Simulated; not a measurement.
# MoPRu (Pnma): phonon-mediated transition temperature, part 2 of 2

Aim: the phonon-mediated transition temperature of MoPRu (Pnma) at ambient pressure, over a range of μ*. The cell shown first is a relaxed one, from steps not shown here.

DFT PBEsol, scalar-relativistic, plane waves, PAW; PAW set soft_1.

So far, log mean phonon energy ħω_log (meV): step 2 (resistivity: q 1×2×1, k 4×6×3, scattering 8×8×8) 21.8.

**3. Electron–phonon run: scattering mesh 8×16×8**

The next rung changes the scattering mesh, which samples the Fermi surface.

input.yaml reads:

```yaml
crystal:
  lattice:
    - [5.9730328046, 0.0, 0.0]
    - [0.0, 3.8507782588, 0.0]
    - [0.0, 0.0, 6.9158318055]
  atoms:
    - { symbol: Mo, position: [0.0255281288, 0.25, 0.8295488383] }
    - { symbol: Mo, position: [0.4744718712, 0.75, 0.3295488383] }
    - { symbol: Mo, position: [0.5255281288, 0.25, 0.6704511617] }
    - { symbol: Mo, position: [0.9744718712, 0.75, 0.1704511617] }
    - { symbol: P, position: [0.7549456153, 0.25, 0.3833408906] }
    - { symbol: P, position: [0.7450543847, 0.75, 0.8833408906] }
    - { symbol: P, position: [0.2549456153, 0.25, 0.1166591094] }
    - { symbol: P, position: [0.2450543847, 0.75, 0.6166591094] }
    - { symbol: Ru, position: [0.1408640208, 0.25, 0.4319433756] }
    - { symbol: Ru, position: [0.3591359792, 0.75, 0.9319433756] }
    - { symbol: Ru, position: [0.6408640208, 0.25, 0.0680566244] }
    - { symbol: Ru, position: [0.8591359792, 0.75, 0.5680566244] }
kpoints:
  mp_grid: { grid: [4, 6, 3] }
hamiltonian:
  xc: pbesol
  pseudopotentials: { kind: paw, paw: { folder: soft_1 }, xc_functional: pbe }
scf:
  occupations: { method: methfessel_paxton, width: 0.2 }
output:
  eigenvalues: true
phonons:
  method: dfpt
  qmesh: [1, 2, 1]
  temperatures: { t_max: 1000, t_step: 50 }
  qpath:
    path:
      - [[0.0, 0.0, 0.0], [0.5, 0.0, 0.0], [0.5, 0.5, 0.0], [0.0, 0.5, 0.0], [0.0, 0.0, 0.0], [0.0, 0.0, 0.5], [0.5, 0.0, 0.5], [0.5, 0.5, 0.5], [0.0, 0.5, 0.5], [0.0, 0.0, 0.5]]
      - [[0.5, 0.0, 0.0], [0.5, 0.0, 0.5]]
      - [[0.0, 0.5, 0.0], [0.0, 0.5, 0.5]]
      - [[0.5, 0.5, 0.0], [0.5, 0.5, 0.5]]
    npoints: 10
  electrical_resistivity:
    mesh: [8, 16, 8]
    temperatures: [20.0, 50.0, 80.0, 100.0, 150.0, 200.0, 273.0, 300.0, 400.0, 500.0, 600.0, 800.0]
  superconductivity: { mesh: [8, 16, 8] }
```

Run with:

```
$ dft run input.yaml --threads 8 --pin off --max-ram 20480MiB --backend cpu --events-out ev --progress --plain --runs-dir out
```

Numbers of over 12 decimals in the logs are rounded to 6 here.

The log of the run:

```text
[...]
Crystal: 12 atoms, lattice volume = 159.070 Å³
Basis set: ecut = 420 eV, 3113 PW (Γ), exchange–correlation on 80×60×96 points (8 copies of the dense FFT grid, shifted against one another)
Bands: 84, of which v1, the nominal top of the filled ones, is band 70 counted from 1 (69 counted from 0)
Symmetry: 8 space group operations
k-points: 24 of 72
[...]
SCF iter   1: F=—  HF=-45830.420316 eV  |F-HF|=—  |Δ(HF+E_count)|=         —  Δρ=1.05e-1  dr2=2.27e1  ethr=3.10e-3  ⟨swp⟩=5.5  Hψ=7271  notcnv=0
[...]
SCF iter  10: F=-45823.654857 eV  HF=-45823.654857 eV  |F-HF|=7.28e-12  |Δ(HF+E_count)|=  3.64e-11  S|Δr|=    0.00e0  Δρ=7.02e-8  dr2=8.47e-12  ethr=1.00e-12  ⟨swp⟩=13.1  Hψ=10330  notcnv=0
SCF 1 converged in 10 iterations: F = -45823.654857 eV  dr2 = 8.47e-12
[...]
NSCF: frozen V_eff on 24 k-points
[...]
SCF iter   1: F=—  HF=-45830.420316 eV  |F-HF|=—  |Δ(HF+E_count)|=         —  Δρ=1.05e-1  dr2=2.27e1  ethr=3.10e-3  ⟨swp⟩=5.5  Hψ=7271  notcnv=0
[...]
SCF iter  10: F=-45823.654857 eV  HF=-45823.654857 eV  |F-HF|=7.28e-12  |Δ(HF+E_count)|=  3.64e-11  S|Δr|=    0.00e0  Δρ=7.04e-8  dr2=8.52e-12  ethr=1.00e-12  ⟨swp⟩=3.0  Hψ=5054  notcnv=0
SCF 2 converged in 10 iterations: F = -45823.654857 eV  dr2 = 8.52e-12
[...]
SCF converged after 10 iterations
[...]
Free energy (F): -45823.654857 eV
[...]
Internal energy: -45823.646966 eV  (E = F + TS)
E sigma→0 (E₀):  -45823.652884 eV
Entropy (-TS):   -0.007891 eV (-0.658 meV/atom)
Fermi energy:    20.406144 eV
[...]
--- Band table (eV; the first three rows and the last of 24) ---
  k-point 0: bands = [... 66 lower, 19.8088, 19.9654, 20.0681, 20.4256, 21.1081, 21.1890, 21.2814, 21.5473, ... 10 higher]
  k-point 1: bands = [... 66 lower, 19.9284, 20.0449, 20.5019, 20.6704, 20.9927, 21.1187, 21.2749, 21.3014, ... 10 higher]
  k-point 2: bands = [... 66 lower, 19.7567, 19.9484, 20.0248, 20.6285, 20.6976, 21.0955, 21.2856, 21.2875, ... 10 higher]
  k-point 23: bands = [... 66 lower, 19.6590, 19.6590, 20.3256, 20.3256, 20.3256, 20.3256, 21.7631, 21.7631, ... 10 higher]
[...]
ASR residual: 3.296e-5 → 0.000e0 eV/Å²; symmetrization residual: 1.317e-6 eV/Å²
[...]
--- Phonons (arbitrary-q DFPT): 2 irreducible q on the 1×2×1 mesh ---
[...]
interpolated dispersion: 124 rows × 36 modes
[...]
--- Electrical resistivity: potentials and phonons of a 1×2×1 supercell ---
[...]
at the Fermi level of each mesh (of a tensor a third of its trace):
[...]
8×16×8                     4.6002              3.2384    0.5259    0.5507          21.739
          4×8×4                     4.5869              3.1283    0.5303    0.5520          21.886
  resistivity on the deck's mesh, µΩ·cm:
[...]
20.00     1.9306e-2              no     1.9993e-2     1.2649e-2     2.5275e-2       3.6818e-2         2.1673e-2
     50.00      1.5841e0              no      1.7192e0      1.1654e0      1.8678e0        2.2972e0          1.5992e0
     80.00      6.7987e0              no      7.4434e0      4.9530e0      7.9997e0        8.0770e0          6.7817e0
    100.00      1.1360e1              no      1.2474e1      8.2274e0      1.3380e1        1.2731e1          1.1307e1
    150.00      2.3780e1              no      2.6201e1      1.7068e1      2.8071e1        2.5154e1          2.3642e1
    200.00      3.6360e1              no      4.0130e1      2.5960e1      4.2989e1        3.7832e1          3.6144e1
    273.00      5.4544e1              no      6.0368e1      3.8735e1      6.4530e1        5.6498e1          5.4222e1
    300.00      6.1270e1              no      6.7901e1      4.3445e1      7.2465e1        6.3483e1          6.0911e1
    400.00      8.6521e1              no      9.6471e1      6.1109e1      1.0198e2        8.9930e1          8.6031e1
    500.00      1.1256e2              no      1.2641e2      7.9359e1      1.3190e2        1.1739e2          1.1194e2
    600.00      1.3931e2              no      1.5770e2      9.8189e1      1.6205e2        1.4578e2          1.3859e2
    800.00      1.9404e2              no      2.2334e2      1.3679e2      2.2199e2        2.0480e2          1.9310e2
[...]
not converged in the mesh (λ_tr; the resistivity at 20 K by 17.51 %; the resistivity at 50 K by 24.37 %; the resistivity at 80 K by 24.28 %; the resistivity at 100 K by 24.22 %; the resistivity at 150 K by 24.75 %; the resistivity at 200 K by 25.76 %; the resistivity at 273 K by 27.30 %; the resistivity at 300 K by 27.78 %; the resistivity at 400 K by 28.91 %; the resistivity at 500 K by 29.13 %; the resistivity at [...]
  vibrations of 2 cells: unjudged by the run; compare a larger repeat
[...]
--- Superconductivity: potentials and phonons of a 1×2×1 supercell ---
           mesh         λ    ħω_log (meV)  μ* declared at (meV)
         8×16×8    0.5259          21.739               25.635
          4×8×4    0.5303          21.886               25.786
  λ by the species' shares of the modes' patterns: Mo 0.2406, P 0.1013, Ru 0.1840
[...]
0.08      4.799         4.925         4.583         4.558         4.823         4.774          4.793
      0.10      3.719         3.808         3.461         3.449         3.688         3.659          3.667
      0.12      2.778         2.839         2.522         2.524         2.732         2.722          2.719
      0.13      2.362         2.411         2.120         2.128         2.319         2.318          2.310
      0.14      1.983         2.023         1.761         1.774         1.948         1.955          1.943
      0.16      1.337         1.362         1.167         1.189         1.329         1.348          1.330
      0.20      0.478         0.485         0.416         0.443         0.520         0.548          0.526
[...]
not converged in the mesh (the transition temperature): between neighbouring meshes, the two finest first, λ moves by 0.82 % and the anisotropic transition temperature over the full bandwidth at μ* = 0.13 by 5.20 %; converged means that the two finest part by at most 2.00 % and 5.00 %
  vibrations of 2 cells: unjudged by the run; compare a larger repeat
[...]
```

It took 7.7 min on 8 threads of Arm Neoverse V2, shared host; peak memory 6.9 GiB; 56 min of CPU time.

Numbers from this step:

```
resistivity at 300 K                 : 61.27 μΩ cm, mean of the axes
coupling constant λ                  : 0.5259
density of states at the Fermi level : 4.6 states/eV a spin and cell
log mean phonon energy ħω_log        : 21.74 meV
transport coupling constant λ_tr     : 0.5687, 0.5047, 0.5787 (xx, yy, zz)
Drude plasma energy                  : 3.07, 3.61, 3.001 eV (xx, yy, zz)
resistivity times mean free path     : 14.79, 10.07, 16.21 × 10⁻¹⁶ Ω m² (xx, yy, zz)
second-moment phonon energy ħω₂      : 25.64 meV
```

Transition temperatures:

```csv
μ*,McMillan Tc (K),Allen–Dynes Tc (K),isotropic Fermi-surface Tc (K),isotropic full bandwidth Tc (K),anisotropic Fermi-surface Tc (K),anisotropic full bandwidth Tc (K),anisotropic narrow window Tc (K)
0.08,4.8,4.93,4.58,4.56,4.82,4.77,4.79
0.1,3.72,3.81,3.46,3.45,3.69,3.66,3.67
0.12,2.78,2.84,2.52,2.52,2.73,2.72,2.72
0.13,2.36,2.41,2.12,2.13,2.32,2.32,2.31
0.14,1.98,2.02,1.76,1.77,1.95,1.96,1.94
0.16,1.34,1.36,1.17,1.19,1.33,1.35,1.33
0.2,0.478,0.485,0.416,0.443,0.52,0.548,0.526
```

The Eliashberg function α²F has structure finer than the step of the table below, so its rows give means over 2.5 meV, whole bins alone (the curve runs from 0.214 to 54.5 meV). Peaks (meV: height): α²F 17.75: 0.635, 20.74: 0.367, 22.45: 0.308, 25.87: 0.342, 42.12: 0.538, 44.26: 0.506, 52.39: 0.320; α²F tr 16.89: 0.339, 17.75: 0.674, 20.74: 0.379, 25.87: 0.375, 42.12: 0.548, 44.26: 0.513, 52.39: 0.359.

Table of Eliashberg function α²F by phonon energy; means over each step:

```csv
phonon energy (meV),α²F,α²F tr
2.5,2.4e-4,1.7e-4
5.0,0.00193,0.00142
7.5,0.00635,0.00534
10.0,0.0173,0.0157
12.5,0.0475,0.0454
15.0,0.193,0.206
17.5,0.400,0.433
20.0,0.318,0.329
22.5,0.266,0.280
25.0,0.259,0.279
27.5,0.155,0.160
30.0,0.0900,0.0982
32.5,0.0320,0.0332
35.0,0,0
37.5,0,0
40.0,1.6e-5,1.6e-5
42.5,0.334,0.334
45.0,0.179,0.181
47.5,0,0
50.0,0.00390,0.00358
52.5,0.163,0.180
```

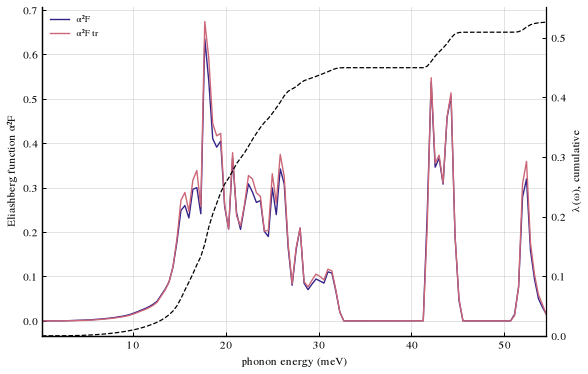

Eliashberg function α²F against phonon energy. The dashed line is the running λ.

The Eliashberg function α²F has structure finer than the step of the table below, so its rows give means over 5 meV, whole bins alone (the curve runs from 0.214 to 54.5 meV). Peaks (meV: height): α²F 17.7: 0.635, 20.7: 0.367, 42.1: 0.538, 44.3: 0.506; Mo 17.7: 0.432, 20.7: 0.218, 25.9: 0.178; P 42.1: 0.475, 44.3: 0.399, 52.4: 0.27; Ru 17.7: 0.155, 22.5: 0.156, 25.0: 0.133, 25.9: 0.141.

Table of Eliashberg function α²F by phonon energy; means over each step:

```csv
phonon energy (meV),α²F,Mo,P,Ru
5,0.00226,9.7e-4,2.8e-4,0.00100
10,0.0192,0.00847,0.00223,0.00847
15,0.187,0.0995,0.0209,0.0670
20,0.346,0.218,0.0210,0.107
25,0.242,0.109,0.0185,0.115
30,0.0957,0.0214,0.00831,0.0660
35,4.3e-4,1.0e-4,1.5e-5,3.1e-4
40,0.0768,0.00323,0.0675,0.00609
45,0.180,0.0114,0.146,0.0222
50,0.0506,0.00126,0.0429,0.00647
```

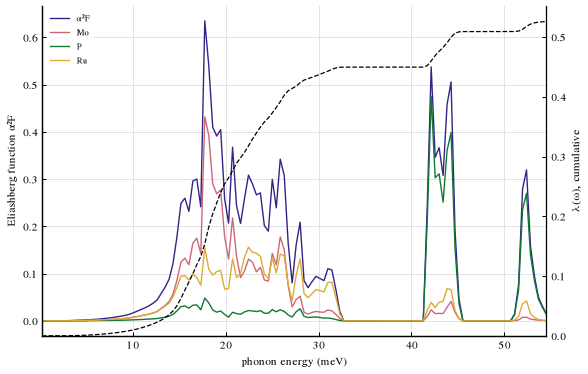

Eliashberg function α²F against phonon energy. The dashed line is the running λ.

Anisotropic full-bandwidth solution, weighted at the Fermi level. Gaps:

```csv
mu*,T (K),mean gap (meV),5 % (meV),95 % (meV),mean Z
0.1,0.915,0.546,0.455,0.663,1.53
0.1,1.83,0.521,0.435,0.633,1.53
0.1,2.74,0.421,0.352,0.51,1.53
0.1,3.29,0.285,0.238,0.345,1.53
0.13,0.579,0.342,0.278,0.425,1.53
0.13,1.16,0.326,0.265,0.405,1.53
0.13,1.74,0.263,0.214,0.326,1.53
0.13,2.09,0.178,0.145,0.22,1.53
0.16,0.337,0.197,0.155,0.25,1.53
0.16,0.674,0.188,0.148,0.238,1.53
0.16,1.01,0.151,0.119,0.191,1.53
0.16,1.21,0.102,0.0807,0.129,1.53
```

Table of dTc/da2F by phonon energy:

```csv
phonon energy (meV),dTc/da2F (K/meV)
2.5,-
5.0,4.53
7.5,3.71
10.0,3.13
12.5,2.71
15.0,2.37
17.5,2.11
20.0,1.90
22.5,1.72
25.0,1.57
27.5,1.44
30.0,1.33
32.5,1.23
35.0,1.15
37.5,1.07
40.0,1.000
42.5,0.940
45.0,0.885
47.5,0.836
50.0,0.791
52.5,0.749
```

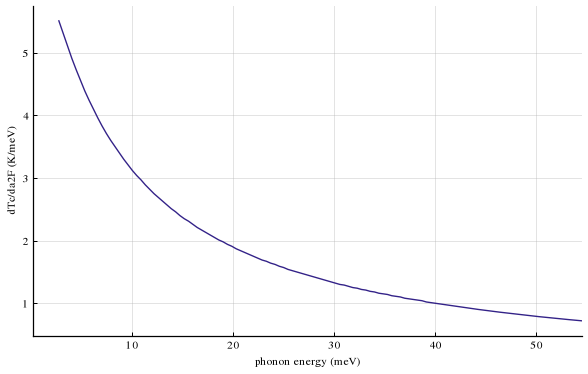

dTc/da2F, plotted against phonon energy.

Table of share of the Fermi-level states by lambda of a state:

```csv
lambda of a state,share of the Fermi-level states
0.376,0.0041
0.392,7.0e-4
0.409,0.0079
0.426,0.0214
0.443,0.118
0.460,0.0919
0.477,0.124
0.494,0.0725
0.510,0.0269
0.527,0.0696
0.544,0.101
0.561,0.121
0.578,0.0298
0.595,0.0827
0.611,0.0398
0.628,0.0226
0.645,0.0113
0.662,0.0189
0.679,0.0209
0.696,0.0089
0.713,0.0024
0.729,2.0e-4
0.746,0.0021
0.763,0.0018
```

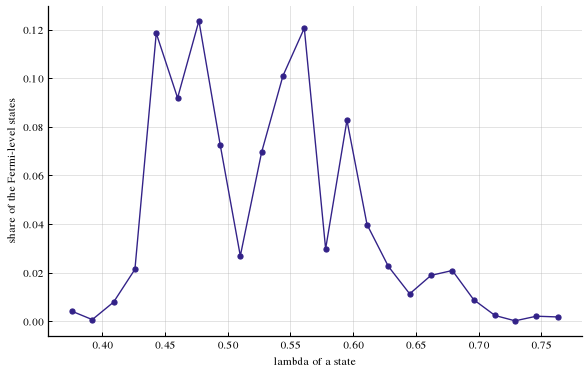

Share of the Fermi-level states against lambda of a state.

**4. Results**

* meshes: q 1×2×1, k 4×6×3, scattering 8×16×8
* coupling constant λ: 0.526
* log mean phonon energy ħω_log: 21.7 meV
* Allen–Dynes Tc at μ* = 0.1: 3.81 K
* Allen–Dynes Tc at μ* = 0.13: 2.41 K
* anisotropic Eliashberg Tc at μ* = 0.1: 3.66 K
* anisotropic Eliashberg Tc at μ* = 0.13: 2.32 K

**Reading.** In the last run (PBEsol, q 1×2×1, k 4×6×3, scattering 8×16×8), with λ = 0.53 and ħω_log = 21.7 meV, Tc at μ* = 0.13 is 2.4 K by McMillan's formula, 2.4 K by Allen and Dynes's and 2.3 K by the anisotropic Eliashberg equations. Measured: transition temperature: 15.5 K (literature Tc; quoted in “Superconductivity at 3.1 K in the orthorhombic ternary silicide ScRuSi”, 2017, arxiv:1711.05474). At μ* = 0.13 the calculation gives 2.3 K, far below it; λ may be underestimated on these meshes, μ* may be smaller, or the pairing may not be by phonons alone. Raising μ* from 0.10 to 0.16 lowers the Allen–Dynes value from 3.8 to 1.4 K. The mean gap at a quarter of Tc gives 2Δ/k_B Tc = 3.42, against 3.53 in weak-coupling theory. The gap spreads from 0.28 to 0.42 meV over nine tenths of the Fermi surface. By the run's own test the transition temperature is not converged in the fine mesh. The run's transport test calls it not converged in the mesh; ρ(300 K) moves by 28 % in the component that moves most. These meshes are coarse. Over the runs, λ takes the values 0.527 and 0.526, in the order shown. The q mesh has one point along an axis, so branches along it are rough.  μ* is a typed number, phonons are harmonic, and spin fluctuations are left out; at μ* = 0.13 McMillan's formula turns 1 % in λ into about 4.6 % in Tc.

[Logs are printed without paths, hosts, clocks, repeated set-up lines and the standing remarks that a program may print on its own settings, such as how far it seeks lower states.]

[Hosts, paths, dates, database ids (printed as entryN), source tags and the programs' standing remarks are cut or masked in the printed files.]
